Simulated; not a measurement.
# Zone-centre vibrations of ZrS₂

ZrS₂, trigonal, space group P3̄m1 (No. 164), with a = 3.595 Å and c = 5.653 Å. The modes were computed with LDA by linear response (a plane-wave cutoff of 789 eV and 12 × 12 × 6 k-points), at the computed lattice constants. Each line is drawn with a width of 6 cm⁻¹, chosen for the plot; the lines are those of transverse modes, and the longitudinal ones of polar modes lie higher.

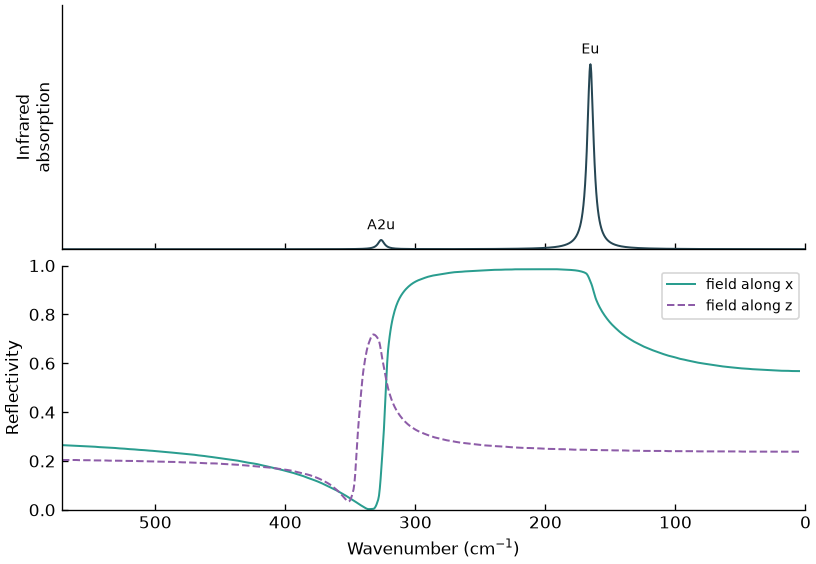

Of the 9 modes at the zone centre three are acoustic. The other 6 lie at four frequencies. In the infrared spectrum the Eu mode at 165.4 cm⁻¹ stands out. With the field along x more than 80 % of the light is reflected from about 155 to 315 cm⁻¹: the reststrahlen band. The reflectivity treats each mode as an oscillator whose damping is assumed to be 2 % of its frequency.

Measured cost: 99 s on 8 threads of Intel Xeon Platinum 8488C (Sapphire Rapids), shared host (DFPT phonons, LDA, ZrS2, 3 atoms, k-mesh 12×12×6, cutoff 789.1 eV).
